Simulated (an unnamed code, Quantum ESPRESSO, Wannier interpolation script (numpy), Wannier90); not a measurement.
# CoH: anisotropy of the anomalous Hall effect, part 2 of 2

Aim: see how the Hall vector of CoH follows the direction of the moments.

unnamed code; PBEsol, plane waves, spinors with spin–orbit coupling; Wannier interpolation.

So far. Step 4 (Berry-phase sums): On the meshes from coarse to fine the spin Hall component z:xy at 200 K reads 121, 121 and 117 (hbar/e) S/cm. The last step changes it by about 4 %. Step 5 (SCF on spinors, the unnamed code): The run ends ferromagnetic, in the typed pattern.

### 7. Sums over the zone

Level of this step: Wannier interpolation of PBEsol plane-wave DFT on spinors with spin-orbit coupling, norm-conserving fully relativistic potentials; rigid bands, intrinsic parts; majority spin along the axis (Wannier interpolation script (numpy)).

The script again builds its own model from the overlaps and sums it.

berry.in reads:

```
seed = w
model = projections
fermi_energy = 18.05696
temperature = 200
threads = 2
electrons = 10
moments = 0.698 0.698 0.698  0.252 0.252 0.252
meshes = 30 30 30  66 66 66  96 96 96
reduce_mesh = true
outer_window = 5.34 54.54
frozen_window = 5.34 21.06
subspace_iterations = 15
spread_steps = 150
start = atomic
broadening = 0.2
plane = -0.5 -0.5 -0.0  1 0 0  0 1 0
plane_points = 61
node_window = 0.2
node_mesh = 14
tight_binding_limit = true
bands_file = bands.tsv
path = 0 0 0  0.5 0 0.5  0.625 0.25 0.625  0.375 0.375 0.75  0 0 0  0.5 0.5 0.5
check_window = 1.5
```

Command:

```console
$ python berry.py berry.in
```

What it wrote:

```text
Wannier interpolation of Berry-phase quantities

 bands 46, functions 20, k-points 216 (6 6 6), neighbours 8
 states in the outer window: 22 to 36; frozen: 10 to 12
 subspace: Omega_I = 12.3265 A^2 after 15 iterations; least singular value of the projections 8.89e-02; spread descent 16 steps; share on the trial orbitals 0.9959
 total spread 19.3522 A^2
   n      centre (A)                     spread (A^2)
   1    0.0000    0.0000    0.0000     1.4090
   2    0.0000    0.0000    0.0000     1.4198
   3    0.0000    0.0000    0.0000     1.8203
   4    0.0000    0.0000    0.0000     1.8320
   5    0.0000    0.0000    0.0000     1.8203
   6    0.0000    0.0000    0.0000     1.8320
[...]
sums are averaged over 12 operations of the point group (6 with time reversal)
 Fermi level of the model for 10 electrons at 200 K: 18.0758 eV (+19 meV from the typed one)

 bands on the path within 1.5 eV of the Fermi level: miss against the run's own, r.m.s. 16.7 meV, largest 168 meV (698 levels)
 model ready after 13 s

 anomalous Hall conductivity at the Fermi level (S/cm)
   mesh            T = 0: yz          zx          xy    |  T: yz          zx          xy       seconds   points summed
   30   30   30       -135.5      -135.5      -135.5  |      -162.4      -162.4      -162.4      10.7     27000
   66   66   66       -186.6      -186.6      -186.6  |      -176.0      -176.0      -176.0      14.4     31536
   96   96   96       -157.1      -157.1      -157.1  |      -169.8      -169.8      -169.8      33.4     90072
 mesh 30 30 30: spin Hall z:xy x:yz y:zx     424.7     424.7     424.7; orbital    3133.1    3133.1    3133.1; Nernst  -0.213  -0.213  -0.213
 mesh 66 66 66: spin Hall z:xy x:yz y:zx     392.8     392.8     392.8; orbital    3139.7    3139.7    3139.7; Nernst  -0.369  -0.369  -0.369
 mesh 96 96 96: spin Hall z:xy x:yz y:zx     361.4     361.4     361.4; orbital    3132.0    3132.0    3132.0; Nernst  -0.267  -0.267  -0.267
 without the off-diagonal position elements, mesh 66 66 66, at T:      -175.5      -175.5      -175.5
 largest part removed by the averaging on the shifted mesh 30 30 30 (noise of model and mesh): ahc 28, shc 85, ohc 38

 at the Fermi level, T = 200 K: states below 10.000, density of states 1.232 /eV a cell
 anomalous Nernst conductivity yz zx xy (A/(m K)):    -0.267    -0.267    -0.267
 plasma energies xx yy zz (eV):    6.144    6.144    6.144
 spin moment of the model (muB):    0.689    0.689    0.689
 orbital moment about the atoms (muB):   0.0274   0.0274   0.0274
 spin Hall conductivity ((hbar/e) S/cm); rows current, columns field
   x         0.0     -135.3      135.3
           112.8       10.8      361.4
          -112.8     -361.4      -10.8
   y       -10.8     -112.8     -361.4
           135.3        0.0     -135.3
           361.4      112.8       10.8
   z        10.8      361.4      112.8
          -361.4      -10.8     -112.8
          -135.3      135.3        0.0
 orbital (atom-centred) Hall conductivity ((hbar/e) S/cm); rows current, columns field
   x         0.0       20.5      -20.5
             3.5      -15.2     3132.0
            -3.5    -3132.0       15.2
   y        15.2       -3.5    -3132.0
           -20.5        0.0       20.5
          3132.0        3.5      -15.2
   z       -15.2     3132.0        3.5
         -3132.0       15.2       -3.5
            20.5      -20.5        0.0
[...]
curvature map on 61 x 61 points: largest |Omega| x y z (A^2)      101.9      101.9      475.3

 touching points of neighbouring bands within 0.2 eV: 6 found (2 s; the search isn't exhaustive)
    k (fractional)              lower band  E-EF (eV)  Chern number
   0.0097  -0.3455  -0.3455       10       0.105       +1
  -0.3455   0.0097  -0.3455       10       0.105       +1
  -0.3455  -0.3455   0.0097       10       0.105       +1
   0.3455   0.3455  -0.0097       10       0.105       -1
  -0.0097   0.3455   0.3455       10       0.105       -1
   0.3455  -0.0097   0.3455       10       0.105       -1

 done after 83 s
```

It took 83 s on 2 threads of Intel Xeon 6975P-C (Granite Rapids), shared host; peak memory 0.34 GiB.

The model follows the run's bands within 1.5 eV of the Fermi energy to 17 meV r.m.s. and 168 meV at worst, inside the 50 and 400 meV that were set as limits.

On the meshes from coarse to fine the Hall conductivity along the spin axis at 200 K reads -281, -305 and -294 S/cm. The last step changes it by about 4 %.

T = 200 K, mesh [96, 96, 96]. Table of anomalous Hall conductivity, yz = zx = xy by shift of the Fermi energy, zero at the neutral filling:

| shift of the Fermi energy (eV) | anomalous Hall conductivity, yz = zx = xy (S/cm) |
| --- | --- |
| -1.50 | -536 |
| -1.25 | -539 |
| -1.00 | -1152 |
| -0.75 | -573 |
| -0.50 | -464 |
| -0.25 | -257 |
| 0.00 | -170 |
| 0.25 | -2.1 |
| 0.50 | 766 |
| 0.75 | 303 |
| 1.00 | 131 |
| 1.25 | 71.8 |
| 1.50 | 46.2 |

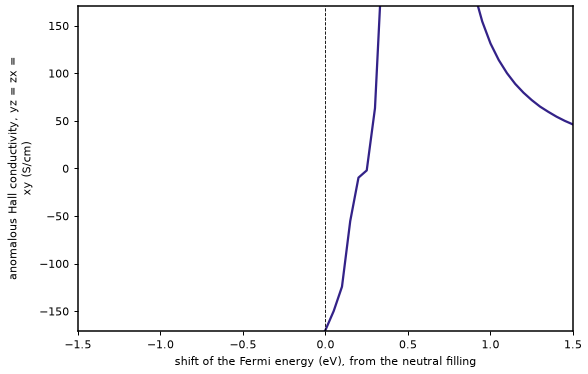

Anomalous Hall conductivity, yz = zx = xy against shift of the Fermi energy.

### 8. Side by side

| run | Hall conductivity along the spin axis (S/cm) | miss along the path near the Fermi energy, r.m.s. (eV) | Hall vector (S/cm) |
| --- | --- | --- | --- |
| spin along (0.00, 0.00, 1.00) | -282 | 0.0168 | (0, 0, -282) |
| spin along (0.58, 0.58, 0.58) | -294 | 0.0167 | (-170, -170, -170) |

### 9. Outcome

| Property | Result |
| --- | --- |
| Hall conductivity along the spin axis, spin along (0.00, 0.00, 1.00) | -282 S/cm |
| Hall conductivity along the spin axis, spin along (0.58, 0.58, 0.58) | -294 S/cm |

The part along the spin axis is -282 and -294 S/cm for the axes in turn, a spread of 4.1 % of the largest, against a last mesh step of up to 11 S/cm. In doubt for spin along (0.00, 0.00, 1.00): the spin Hall value (on the coarsest mesh the averaging over the point group removed a part that isn't small against it). The key l_leaves_out is set in some of the runs alone, so the orbital Hall values in their logs rest on different operators. Some of the Wannier steps also ran the program's own minimisation, which isn't used in the sums. The free energies of the axes agree within 0.05 meV a cell, too close to name an easy axis. Only the intrinsic part is computed; wherever there are carriers, scattering adds side-jump and skew parts of either sign. The typed magnetic state was kept; it was not shown to be the lowest, and a real sample may order otherwise. The cell comes from a database of computed structures and need not be a phase that has been made.

[Logs and program files are shortened in this print: banners, set-up blocks, solver, clock and traceback lines can be left out without a mark of their own.]

[Logs are printed without paths, hosts, clocks, repeated set-up lines and the standing remarks that a program may print on its own settings, such as how far it seeks lower states.]

[Hosts, paths, dates, database ids (printed as entryN), source tags and the programs' standing remarks are cut or masked in the printed files.]

[Where a cell is said to come from a database of computed structures, the database is the Materials Project.]

[Lattice constants of own cells that a recipe calls measured were typed without a cited source.]

[This study's Quantum ESPRESSO runs used version 7.5.]
